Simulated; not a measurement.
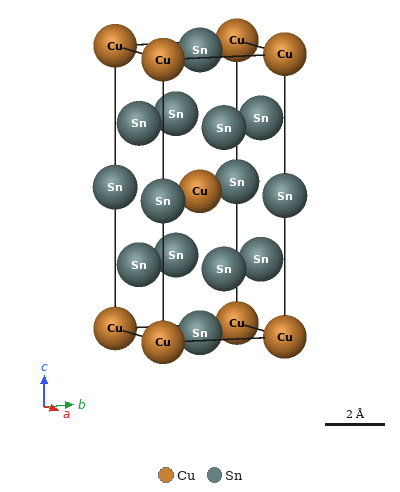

Fig. 1: The structure (spheres-only view of the cell 2 times as large as that of the calculation, set on its symmetry axes, seen slightly off an axis). An atom can appear more than once, as a periodic image.

**CuSn₃: single-point calculation**

CuSn₃ (I4/mmm, 4 atoms in the cell), computed with DFT r2SCAN, scalar-relativistic, plane waves, PAW, no spin polarisation.

The structure derives from a Materials Project entry.

**Input file**
```yaml
crystal:
  lattice:
    - [-2.239903, 2.239903, 4.870704]
    - [2.239903, -2.239903, 4.870704]
    - [2.239903, 2.239903, -4.870704]
  atoms:
    - { symbol: Cu, position: [0.0, 0.0, 0.0] }
    - { symbol: Sn, position: [0.75, 0.25, 0.5] }
    - { symbol: Sn, position: [0.25, 0.75, 0.5] }
    - { symbol: Sn, position: [0.5, 0.5, 0.0] }
basis:
  ecutwfc: 500
kpoints:
  mp_grid: { grid: [6, 6, 6] }
hamiltonian:
  xc: r2scan
scf:
  occupations: { method: gaussian, width: 0.1 }
output:
  forces: true
  stress: true
  eigenvalues: true
```

Hardware: 1 thread of Intel Xeon @ 2.50GHz (Skylake/Cascade Lake), 189 GiB of memory available, shared host.

Launch command:
```bash
dft run input.yaml --threads 1 --pin off --max-ram 2560MiB --backend cpu --events-out ev --progress --plain --runs-dir out
```

**Output**
```
Engine: dft, x86_64-unknown-linux-gnu
Pseudopotentials: kind: paw
Pseudopotential: Cu, paw, valence charge 19, recommended cutoff 500 eV (meta_gga), Cu.paw
Pseudopotential: Sn, paw, valence charge 14, recommended cutoff 500 eV (meta_gga), Sn.paw
Functional definition: r2SCAN
  parameter k0 = 0.174
  parameter k1 = 0.065
  parameter a1 = 4.9479
  exchange = r2scan_x(k0 = k0, k1 = k1, a1 = a1)
  correlation = r2scan_c
Crystal: 4 atoms, lattice volume = 97.749 Å³
Basis set: ecut = 500 eV, 2517 PW (Γ), exchange–correlation on 180×180×180 points (64 copies of the dense FFT grid, shifted against one another)
Bands: 37, of which v1, the nominal top of the filled ones, is band 31 counted from 1 (30 counted from 0)
Symmetry: 16 space group operations
Space group: I4/mmm (ITA 139), of the structure as read, at distance tolerance 4.6e-5 Å
k-points: 30 of 216
Non-local potential: Cu, projectors of the file, l = 0: 3, l = 1: 2, l = 2: 3, l = 3: 1
Non-local potential: Sn, projectors of the file, l = 0: 2, l = 1: 2, l = 2: 2, l = 3: 2
PAW form: soft (Blöchl's): semilocal exchange-correlation on the pseudo side does not see the compensation charge
PAW frozen core: Cu, regenerated for the run's functional (the file was generated under x = pbe(κ = 0.804, μ = 0.2195149727645171), c = pbe(β = 0.06672455060314922))
PAW frozen core: Sn, regenerated for the run's functional (the file was generated under x = pbe(κ = 0.804, μ = 0.2195149727645171), c = pbe(β = 0.06672455060314922))
PAW one-centre angular grid: Cu, 590 points (default); XC on 160 Gauss nodes
PAW one-centre angular grid: Sn, 590 points (default); XC on 249 of its mesh's 2787 points in the sphere
Initial density: superposition of atomic densities (neutral atoms: chi_scale 0, normalization atom), corrected by the library's trained network
Initial wavefunctions: pseudopotential atomic-orbital guess
Functional: x = r2scan, c = r2scan; τ floored in thin density (d = 2e-4 eV/Å³)
SCF iter   1: F=—  HF=-24745.623910 eV  |F-HF|=—  |Δ(HF+E_count)|=         —  Δρ=2.30e-2  dr2=3.30e-1  dr2_τ=1.65e-3  ethr=1.77e-3  ⟨swp⟩=6.8  Hψ=4548  notcnv=0  defer=3
preconditioner: auto → Kerker (q_TF=auto, 2.522 Å⁻¹)  [metal: Δε(μ)=0.060 eV  Ē_g=17.545 eV  σ=0.100 eV  W_gap=0.32  n_scr=30 (ndim 8)  ℏωp=27.3 eV  f_vac=0.000  D(μ)=0.91/eV (n_scr^D=2)]
SCF iter   2: F=—  HF=-24745.635507 eV  |F-HF|=—  |Δ(HF+E_count)|=   1.16e-2  Δρ=1.58e-2  dr2=1.38e-1  dr2_τ=2.16e-3  ethr=5.41e-4  ⟨swp⟩=2.0  Hψ=2411  notcnv=0  defer=47
SCF iter   3: F=—  HF=-24745.595099 eV  |F-HF|=—  |Δ(HF+E_count)|=   4.04e-2  Δρ=5.52e-3  dr2=2.21e-2  dr2_τ=1.68e-4  ethr=2.26e-4  ⟨swp⟩=2.0  Hψ=2119  notcnv=0  defer=47
SCF iter   4: F=—  HF=-24745.592256 eV  |F-HF|=—  |Δ(HF+E_count)|=   2.84e-3  Δρ=8.94e-4  dr2=5.18e-4  dr2_τ=5.21e-6  ethr=3.63e-5  ⟨swp⟩=2.0  Hψ=1446  notcnv=0  defer=47
SCF iter   5: F=—  HF=-24745.592851 eV  |F-HF|=—  |Δ(HF+E_count)|=   5.94e-4  Δρ=7.31e-4  dr2=3.92e-4  dr2_τ=2.51e-6  ethr=8.50e-7  ⟨swp⟩=2.0  Hψ=1977  notcnv=0  defer=47
SCF iter   6: F=—  HF=-24745.593015 eV  |F-HF|=—  |Δ(HF+E_count)|=   1.64e-4  Δρ=2.24e-4  dr2=4.00e-5  dr2_τ=2.25e-7  ethr=6.42e-7  ⟨swp⟩=2.0  Hψ=1405  notcnv=0  defer=47
SCF iter   7: F=—  HF=-24745.593054 eV  |F-HF|=—  |Δ(HF+E_count)|=   3.86e-5  Δρ=4.42e-5  dr2=3.24e-6  dr2_τ=1.68e-8  ethr=6.55e-8  ⟨swp⟩=2.0  Hψ=1407  notcnv=0  defer=47
SCF iter   8: F=—  HF=-24745.593056 eV  |F-HF|=—  |Δ(HF+E_count)|=   2.42e-6  Δρ=1.55e-5  dr2=2.32e-7  dr2_τ=4.63e-9  ethr=5.31e-9  ⟨swp⟩=2.9  Hψ=1844  notcnv=0  defer=47
SCF iter   9: F=-24745.593056 eV  HF=-24745.593056 eV  |F-HF|=1.59e-8  |Δ(HF+E_count)|=   6.26e-8  Δρ=3.93e-6  dr2=1.96e-8  dr2_τ=1.38e-10  ethr=1.64e-10  ⟨swp⟩=9.9  Hψ=4857  notcnv=0
SCF 1 converged in 9 iterations: F = -24745.593056 eV  dr2 = 1.96e-8
  greatest PAW one-centre occupation: 1.000 electrons in one spin orbital (limit 2), on the Cu atom at site 0 (counted from 0), in its partial waves of l = 0
SCF converged after 9 iterations
Free energy (F): -24745.593056 eV
Harris-Foulkes:  -24745.593056 eV  (|F-HF|=1.59e-8)
Internal energy: -24745.588570 eV  (E = F + TS)
E sigma→0 (E₀):  -24745.590813 eV
Entropy (-TS):   -0.004486 eV (-1.121 meV/atom)
Fermi energy:    10.886125 eV
--- Per-component energies (eV) ---
  E_band       = -751.725686
  E_kinetic    = 855.418726
  E_local      = -7708.682598  (includes V_loc(G=0)·N_el)
  E_nonlocal   = 307.208576
  E_hartree    = 3897.648381
  E_xc         = -1205.311587
  E_vxc        = -434.277846  (∫ρ·V_xc dr)
  E_paw        = -14162.192232  (= ΣΔE_a)
  E_vpaw       = -1595.479638  (= ΣTr[D̂ρ^β])
  E_aug_tail   = 0.000146  (compensation charges beyond the density's cutoff)
  E_vtau       = 28.797768  (kinetic-family band-sum trace: ∫τ·v_τ [+ j·A + Jᵃ·Aᵃ] dr)
  E_ewald      = -6731.582833
  E_core_change = 1.904852  (= ΣΔE_core)
  E_smearing   = -0.004486  (= −TS)
  E_closure    = -0.000000  (closes the sum)
  Σ components = -24745.593056   (vs F -24745.593056, Δ=0.00e0)
--- Forces (eV/Å), atoms counted from 1 ---
  atom   1  Cu    -0.00000000     0.00000000     0.00000000
  atom   2  Sn     0.00000000     0.00000000     0.00000000
  atom   3  Sn    -0.00000000    -0.00000000    -0.00000000
  atom   4  Sn     0.00000000    -0.00000000    -0.00000000
  max |Σ_I F_I| component: 1.73e-17 eV/Å
--- Stress (GPa, compression-positive) ---
       -2.381634       0.000000       0.000000
        0.000000      -2.381634      -0.000000
        0.000000       0.000000      -3.488820
  P = ⅓ Tr σ = -2.7507 GPa (-27.507 kbar)
--- Band table (eV; the first three rows and the last of 30) ---
  k-point 0: bands = ["-105.0676", "-60.9246", "-60.9246", "-60.9133", "-11.5404", "-11.4407", "-11.4190", "-11.4111", "-11.4111", "-11.3701", "-11.3701", "-11.3480", "-11.3477", "-11.3251", "-11.2587", "-11.2358", "-11.2358", "-11.2226", "-11.1201", "-0.5254", "5.6976", "7.0604", "7.3326", "7.9633", "7.9633", "8.1609", "8.4458", "8.8001", "9.7473", "9.7473", "10.6225", "10.6225", "11.6073", "12.3895", "12.5679", "15.5789", "15.5789"]
  k-point 1: bands = ["-105.0676", "-60.9246", "-60.9246", "-60.9133", "-11.5004", "-11.4257", "-11.4212", "-11.4077", "-11.3849", "-11.3773", "-11.3722", "-11.3342", "-11.3184", "-11.3179", "-11.2832", "-11.2623", "-11.2429", "-11.2429", "-11.1638", "-0.0833", "5.6110", "5.6964", "7.0041", "7.9705", "8.1491", "8.2082", "8.6089", "8.6746", "8.8916", "9.3833", "9.7217", "11.8216", "12.1704", "14.2360", "14.3111", "14.4155", "16.2232"]
  k-point 2: bands = ["-105.0676", "-60.9246", "-60.9246", "-60.9133", "-11.4622", "-11.4264", "-11.4199", "-11.4035", "-11.3796", "-11.3680", "-11.3542", "-11.3520", "-11.3065", "-11.2907", "-11.2898", "-11.2794", "-11.2653", "-11.2598", "-11.1916", "1.2228", "4.3204", "4.9961", "6.4143", "7.3402", "8.0004", "8.2090", "8.6266", "8.6597", "8.6866", "8.8820", "9.6846", "9.9671", "14.5816", "14.9042", "15.8309", "16.6521", "17.8462"]
  k-point 29: bands = ["-105.0676", "-60.9246", "-60.9246", "-60.9133", "-11.5338", "-11.4874", "-11.4874", "-11.4742", "-11.4110", "-11.3865", "-11.3317", "-11.3174", "-11.2815", "-11.2815", "-11.2445", "-11.2445", "-11.2277", "-11.2179", "-11.1202", "0.6447", "1.9193", "6.7065", "7.8755", "7.8755", "8.3408", "8.4345", "8.4345", "8.4478", "8.8011", "10.1917", "13.7328", "13.7328", "13.8264", "13.8783", "15.2006", "16.4350", "16.4350"]
```

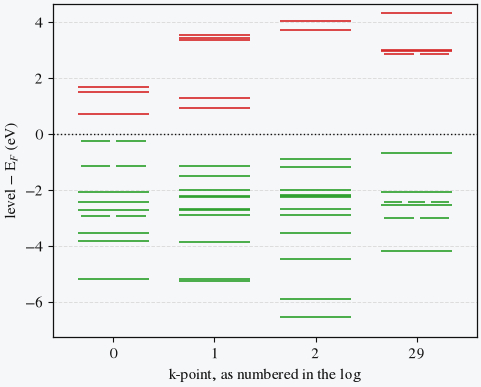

Fig. 2: Kohn–Sham levels near the Fermi level (dotted) at the few k-points that the log prints; levels within 0.02 eV of each other stand side by side. The system is metallic on the full mesh.

**Key numbers**

```json
{"quantity": "outcome", "value": "converged"}
{"quantity": "space group (tolerance 0.01 Å)", "value": "I4/mmm (139)"}
{"quantity": "electrons treated", "value": "61"}
{"quantity": "free energy", "value": "−24745.5931 eV"}
{"quantity": "Fermi energy", "value": "10.886 eV"}
{"quantity": "gap on the k-point mesh", "value": "none (metallic)"}
{"quantity": "pressure", "value": "−2.75 GPa"}
{"quantity": "largest force (length of the vector)", "value": "under 0.001 eV/Å"}
{"quantity": "wall time", "value": "32 s"}
{"quantity": "peak memory", "value": "0.85 GiB"}
```
